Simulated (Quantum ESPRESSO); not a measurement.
**PbS (Galena): zone-centre phonons**

Aim: the zone-centre modes of PbS (Galena).

Main program and level: Quantum ESPRESSO 7.5; DFT LDA, scalar-relativistic, plane waves, PseudoDojo norm-conserving pseudopotentials.

The database entry behind the starting cell differs from later determinations by our own check (about 0.1 % short), so it need not match the best structure at ambient conditions.

**1. The starting structure**

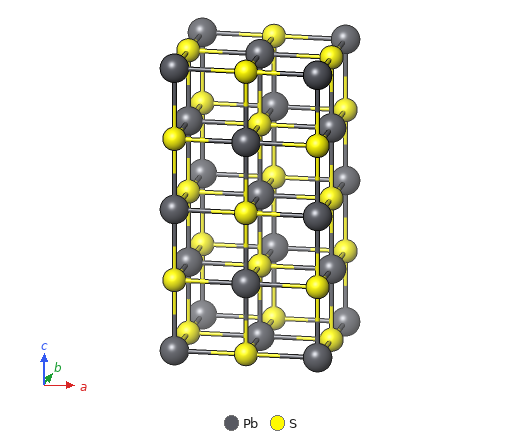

The cell as given, slightly off an axis (lead dark grey, sulfur yellow). 1×1×2 cells are drawn. This picture shows the conventional cell, with its axes. Some periodic images of atoms are drawn too.

Coordinates:

```cif
data_structure
_symmetry_space_group_name_H-M 'P 1'
_symmetry_Int_Tables_number 1
_cell_length_a 4.1942
_cell_length_b 4.1942
_cell_length_c 4.1942
_cell_angle_alpha 60.000
_cell_angle_beta 60.000
_cell_angle_gamma 60.000
_cell_volume 52.17
loop_
_atom_site_label
_atom_site_type_symbol
_atom_site_fract_x
_atom_site_fract_y
_atom_site_fract_z
_atom_site_occupancy
Pb1 Pb 0.00000 0.00000 0.00000 1
S2 S 0.50000 0.50000 0.50000 1
```

**2. A first look**

A cheap run with smearing and empty bands tells whether the crystal has a gap, which decides between fixed occupations and smearing later on.

Input file probe.in:

```
&CONTROL
  calculation = 'scf'
  prefix      = 'x'
  outdir      = './tmp'
  pseudo_dir  = './pseudo'
  tprnfor     = .true.
  tstress     = .true.
  verbosity   = 'high'
/
&SYSTEM
  ibrav       = 0
  nat         = 2
  ntyp        = 2
  ecutwfc     = 56.0
  occupations = 'smearing'
  smearing    = 'gaussian'
  degauss     = 0.01
/
&ELECTRONS
  conv_thr         = 1.0d-07
  mixing_beta      = 0.7
  electron_maxstep = 100
/
ATOMIC_SPECIES
 Pb    207.2000  Pb.upf
 S      32.0600  S.upf
CELL_PARAMETERS angstrom
     0.000000000    2.965750000    2.965750000
     2.965750000    0.000000000    2.965750000
     2.965750000    2.965750000    0.000000000
ATOMIC_POSITIONS crystal
 Pb     0.000000000   0.000000000   0.000000000
 S      0.500000000   0.500000000   0.500000000
K_POINTS automatic
 6 6 6 0 0 0
```

The run is started by

```console
OMP_NUM_THREADS=1 mpirun -n 4 pw.x -nk 4 -in probe.in > probe.out
```

The log of the run:

```text
[banners, grids, parts of the stress and lines that vanish by symmetry left out]
Program PWSCF v.7.5
     Message from routine setup:
     using ibrav=0 with symmetry is DISCOURAGED, use correct ibrav instead
[...]
kinetic-energy cutoff     =      56.0000  Ry
     charge density cutoff     =     224.0000  Ry
     scf convergence threshold =      1.0E-07
[...]
Exchange-correlation= SLA  PW   NOGX NOGC
                           (   1   4   0   0   0   0   0)
[...]
48 Sym. Ops., with inversion, found
[...]
(     0          1          0      )
                  (     0          0          1      )
[...]
( -0.0000000  1.0000000  0.0000000 )
                  ( -0.0000000  0.0000000  1.0000000 )
[...]
(     1          0         -1      )
                  (     0          0         -1      )
[...]
(  0.0000000 -1.0000000 -0.0000000 )
[...]
(    -1          1          0      )
                  (     0          1         -1      )
[...]
( -1.0000000  0.0000000 -0.0000000 )
                  ( -0.0000000  1.0000000 -0.0000000 )
[...]
number of k points=    16  Gaussian smearing, width (Ry)=  0.0100
[...]
End of self-consistent calculation
[...]
the Fermi energy is     8.4878 ev
!    total energy              =    -162.71672653 Ry
[...]
convergence has been achieved in   7 iterations
[...]
atom    1 type  1   force =    -0.00000000   -0.00000000    0.00000000
     atom    2 type  2   force =     0.00000000   -0.00000000   -0.00000000
[...]
Total force =     0.000000     Total SCF correction =     0.000000
[...]
total   stress  (Ry/bohr**3)                   (kbar)     P=      -26.55
[...]
XML data file, charge density, pseudopotentials, collected wavefunctions

   JOB DONE.
```

It took 9.5 s on 4 MPI ranks of Intel Xeon at 2.50GHz (Skylake/Cascade Lake), shared host.

Numbers from this step:

* volume per atom: 26.09 Å³
* pressure: -2.655 GPa
* gap on the k-mesh: 0.2440 eV

A gap of 0.24 eV on this mesh is too small to trust, so smearing is kept; the start stands at -2.7 GPa.

**3. Relaxation**

The relaxation runs at a cutoff a fifth above that of the response, since stress converges more slowly with the basis than frequencies do. Forces and stress are brought to rest with tight thresholds.

Input file relax.in:

```
&CONTROL
  calculation   = 'vc-relax'
  prefix        = 'x'
  outdir        = './tmp'
  pseudo_dir    = './pseudo'
  tprnfor       = .true.
  tstress       = .true.
  forc_conv_thr = 2.0d-05
  etot_conv_thr = 1.0d-07
  nstep         = 40
/
&SYSTEM
  ibrav       = 0
  nat         = 2
  ntyp        = 2
  ecutwfc     = 67
  occupations = 'smearing'
  smearing    = 'gaussian'
  degauss     = 0.002
/
&ELECTRONS
  conv_thr         = 1.0d-11
  mixing_beta      = 0.7
  electron_maxstep = 100
/
&IONS
/
&CELL
  press_conv_thr = 0.2
/
ATOMIC_SPECIES
 Pb    207.2000  Pb.upf
 S      32.0600  S.upf
CELL_PARAMETERS angstrom
     0.000000000    2.965750000    2.965750000
     2.965750000    0.000000000    2.965750000
     2.965750000    2.965750000    0.000000000
ATOMIC_POSITIONS crystal
 Pb     0.000000000   0.000000000   0.000000000
 S      0.500000000   0.500000000   0.500000000
K_POINTS automatic
 10 10 10 0 0 0
```

The run is started by

```console
OMP_NUM_THREADS=1 mpirun -n 4 pw.x -nk 4 -in relax.in > relax.out
```

The log of the run:

```text
[banners, grids, parts of the stress and lines that vanish by symmetry left out]
[banner, memory and clock lines left out]
Program PWSCF v.7.5

[...]
kinetic-energy cutoff     =      67.0000  Ry
     charge density cutoff     =     268.0000  Ry
     scf convergence threshold =      1.0E-11
[...]
energy convergence thresh.=      1.0E-07
     force convergence thresh. =      2.0E-05
     press convergence thresh. =      2.0E-01
     Exchange-correlation= SLA  PW   NOGX NOGC
                           (   1   4   0   0   0   0   0)
[...]
48 Sym. Ops., with inversion, found
[...]
number of k points=    47  Gaussian smearing, width (Ry)=  0.0020
[...]
End of self-consistent calculation
[...]
the Fermi energy is     8.4883 ev
!    total energy              =    -162.71654494 Ry
[...]
convergence has been achieved in  10 iterations
[...]
atom    1 type  1   force =    -0.00000000   -0.00000000    0.00000000
     atom    2 type  2   force =     0.00000000   -0.00000000    0.00000000
     Total force =     0.000000     Total SCF correction =     0.000000
[...]
total   stress  (Ry/bohr**3)                   (kbar)     P=      -25.72
[...]
number of bfgs steps    =   0
[...]
CELL_PARAMETERS (angstrom)
[...]
ATOMIC_POSITIONS (crystal)
Pb               0.0000000000        0.0000000000       -0.0000000000
S                0.5000000000        0.5000000000        0.5000000000
[...]
New effective cutoffs (rho, wfc):  270.07   67.58
[...]
End of self-consistent calculation
[...]
the Fermi energy is     8.6940 ev
!    total energy              =    -162.71723626 Ry
[...]
convergence has been achieved in   7 iterations
[...]
atom    1 type  1   force =    -0.00000000    0.00000000   -0.00000000
     atom    2 type  2   force =     0.00000000    0.00000000    0.00000000
     Total force =     0.000000     Total SCF correction =     0.000000
[...]
total   stress  (Ry/bohr**3)                   (kbar)     P=      -18.44
[...]
number of bfgs steps    =   1
[...]
CELL_PARAMETERS (angstrom)
[...]
ATOMIC_POSITIONS (crystal)
Pb               0.0000000000       -0.0000000000        0.0000000000
S                0.5000000000        0.5000000000        0.5000000000
[...]
New effective cutoffs (rho, wfc):  273.66   68.48
[...]
End of self-consistent calculation
[...]
the Fermi energy is     9.0061 ev
!    total energy              =    -162.71782175 Ry
[...]
convergence has been achieved in   9 iterations
[...]
atom    1 type  1   force =    -0.00000000    0.00000000    0.00000000
     atom    2 type  2   force =     0.00000000    0.00000000   -0.00000000
     Total force =     0.000000     Total SCF correction =     0.000000
[...]
total   stress  (Ry/bohr**3)                   (kbar)     P=       -6.61
[...]
number of bfgs steps    =   2
[...]
CELL_PARAMETERS (angstrom)
[...]
ATOMIC_POSITIONS (crystal)
[...]
New effective cutoffs (rho, wfc):  275.66   68.98
[...]
End of self-consistent calculation
[...]
the Fermi energy is     9.1808 ev
!    total energy              =    -162.71790141 Ry
[...]
convergence has been achieved in   8 iterations
[...]
atom    1 type  1   force =    -0.00000000   -0.00000000    0.00000000
     atom    2 type  2   force =     0.00000000    0.00000000   -0.00000000
     Total force =     0.000000     Total SCF correction =     0.000000
[...]
total   stress  (Ry/bohr**3)                   (kbar)     P=        0.33
[...]
number of bfgs steps    =   3
[...]
CELL_PARAMETERS (angstrom)
[...]
ATOMIC_POSITIONS (crystal)
[...]
New effective cutoffs (rho, wfc):  275.57   68.96
[...]
End of self-consistent calculation
[...]
the Fermi energy is     9.1726 ev
!    total energy              =    -162.71790160 Ry
[...]
convergence has been achieved in   7 iterations
[...]
atom    1 type  1   force =     0.00000000    0.00000000    0.00000000
     atom    2 type  2   force =    -0.00000000   -0.00000000    0.00000000
     Total force =     0.000000     Total SCF correction =     0.000000
[...]
total   stress  (Ry/bohr**3)                   (kbar)     P=       -0.00
[...]
number of bfgs steps    =   4
[...]
small trust_radius: resetting bfgs history
[...]
CELL_PARAMETERS (angstrom)
[...]
ATOMIC_POSITIONS (crystal)
[...]
New effective cutoffs (rho, wfc):  275.57   68.96
[...]
End of self-consistent calculation
[...]
the Fermi energy is     9.1726 ev
!    total energy              =    -162.71790160 Ry
[...]
convergence has been achieved in   3 iterations
[...]
atom    1 type  1   force =    -0.00000000    0.00000000    0.00000000
     atom    2 type  2   force =     0.00000000    0.00000000   -0.00000000
     Total force =     0.000000     Total SCF correction =     0.000000
[...]
total   stress  (Ry/bohr**3)                   (kbar)     P=       -0.00
[...]
bfgs converged in   6 scf cycles and   5 bfgs steps
[...]
End of BFGS Geometry Optimization
     Final enthalpy           =    -162.7179015984 Ry
     File ./tmp/x.bfgs deleted, as requested
[...]
CELL_PARAMETERS (angstrom)
[...]
ATOMIC_POSITIONS (crystal)
Pb               0.0000000000       -0.0000000000       -0.0000000000
S                0.5000000000        0.5000000000        0.5000000000
[...]
Final scf calculation at the relaxed structure.
[...]
kinetic-energy cutoff     =      67.0000  Ry
     charge density cutoff     =     268.0000  Ry
     scf convergence threshold =      1.0E-13
[...]
press convergence thresh. =      2.0E-01
     Exchange-correlation= SLA  PW   NOGX NOGC
                           (   1   4   0   0   0   0   0)
[...]
48 Sym. Ops., with inversion, found
[...]
number of k points=    47  Gaussian smearing, width (Ry)=  0.0020
[...]
c_bands:  1 eigenvalues not converged
[...]
End of self-consistent calculation
[...]
the Fermi energy is     9.1726 ev
!    total energy              =    -162.71790108 Ry
[...]
convergence has been achieved in  11 iterations
[...]
atom    1 type  1   force =     0.00000000    0.00000000   -0.00000000
     atom    2 type  2   force =    -0.00000000   -0.00000000    0.00000000
     Total force =     0.000000     Total SCF correction =     0.000000
[...]
total   stress  (Ry/bohr**3)                   (kbar)     P=       -0.01
[...]
XML data file, charge density, pseudopotentials, collected wavefunctions
```

The job ended after 4.8 min (4 MPI ranks; 14 min of CPU time).

Relaxation path:

```
step  energy less that of the first step (eV)  largest force (eV/Å)  pressure (GPa)  volume (Å³)
   1                                   0.0000                0.0000           -2.57        52.17
   2                                  -0.0094                0.0000           -1.84        51.49
   3                                  -0.0174                0.0000           -0.66        50.48
   4                                  -0.0185                0.0000            0.03        49.93
   5                                  -0.0185                0.0000            0.00        49.96
   6                                  -0.0185                0.0000            0.00        49.96
   7                                  -0.0185                0.0000            0.00        49.96
```

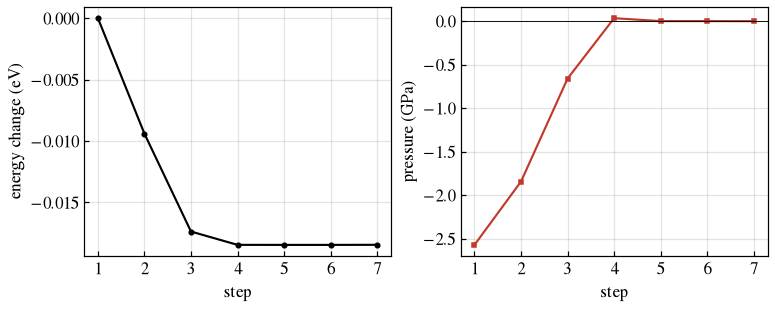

Energy and pressure along the relaxation.

```
conventional cell, symmetrised  before  after  change
                         a (Å)   5.931  5.846  -1.4 %
                         b (Å)   5.931  5.846  -1.4 %
                         c (Å)   5.931  5.846  -1.4 %
              volume (Å³/atom)   26.09  24.98  -4.2 %
```

The relaxed structure:

```
CELL_PARAMETERS angstrom
0.00000 2.92319 2.92319
2.92319 0.00000 2.92319
2.92319 2.92319 0.00000
ATOMIC_POSITIONS crystal
Pb 0.00000 0.00000 0.00000
S 0.50000 0.50000 0.50000
```

The last row of the table of steps is pw.x's closing run on a basis chosen anew for the final cell, so its energy can jump.

Read from the output:

| Property | Result |
| --- | --- |
| volume per atom | 24.98 Å³ |
| pressure | -0.001 GPa |
| gap on the k-mesh | 0.07800 eV |

The volume changes by -4.2 % from the cell with which this run began.

**4. Ground state**

Perturbation theory inherits every error of the wavefunctions, so the threshold is set near the limit of the arithmetic. Smearing stays on, as the first look found no gap above 0.3 eV.

Input file scf.in:

```
&CONTROL
  calculation = 'scf'
  prefix      = 'x'
  outdir      = './tmp'
  pseudo_dir  = './pseudo'
  tprnfor     = .true.
  tstress     = .true.
/
&SYSTEM
  ibrav       = 0
  nat         = 2
  ntyp        = 2
  ecutwfc     = 56.0
  occupations = 'smearing'
  smearing    = 'gaussian'
  degauss     = 0.002
/
&ELECTRONS
  conv_thr         = 1.0d-12
  mixing_beta      = 0.7
  electron_maxstep = 100
/
ATOMIC_SPECIES
 Pb    207.2000  Pb.upf
 S      32.0600  S.upf
CELL_PARAMETERS angstrom
     0.000000000    2.923189136    2.923189136
     2.923189136    0.000000000    2.923189136
     2.923189136    2.923189136    0.000000000
ATOMIC_POSITIONS crystal
 Pb     0.000000000   0.000000000   0.000000000
 S      0.500000000   0.500000000   0.500000000
K_POINTS automatic
 10 10 10 0 0 0
```

The run is started by

```console
OMP_NUM_THREADS=1 mpirun -n 4 pw.x -nk 4 -in scf.in > scf.out
```

The log of the run:

```text
[banners, grids, parts of the stress and lines that vanish by symmetry left out]
[banner, memory and clock lines left out]
Program PWSCF v.7.5

[...]
kinetic-energy cutoff     =      56.0000  Ry
     charge density cutoff     =     224.0000  Ry
     scf convergence threshold =      1.0E-12
[...]
Exchange-correlation= SLA  PW   NOGX NOGC
                           (   1   4   0   0   0   0   0)
[...]
48 Sym. Ops., with inversion, found
[...]
number of k points=    47  Gaussian smearing, width (Ry)=  0.0020
[...]
End of self-consistent calculation
[...]
the Fermi energy is     9.1726 ev
!    total energy              =    -162.71785947 Ry
[...]
convergence has been achieved in  11 iterations
[...]
atom    1 type  1   force =    -0.00000000    0.00000000   -0.00000000
     atom    2 type  2   force =    -0.00000000   -0.00000000    0.00000000
     Total force =     0.000000     Total SCF correction =     0.000000
[...]
total   stress  (Ry/bohr**3)                   (kbar)     P=       -0.05
[...]
XML data file, charge density, pseudopotentials, collected wavefunctions
```

The job ended after 36 s (4 MPI ranks).

Read from the output:

```
pressure : -0.005 GPa
```

The cell stands at -0.005 GPa, close enough for phonons.

(Continued in part 2 of 2.)

[Host names and launcher messages were left out of these logs when they were recorded.]

[Logs are printed without paths, hosts, clocks, repeated set-up lines and the standing remarks that a program may print on its own settings, such as how far it seeks lower states.]

[Hosts, paths, dates, database ids (printed as entryN), source tags and the programs' standing remarks are cut or masked in the printed files.]
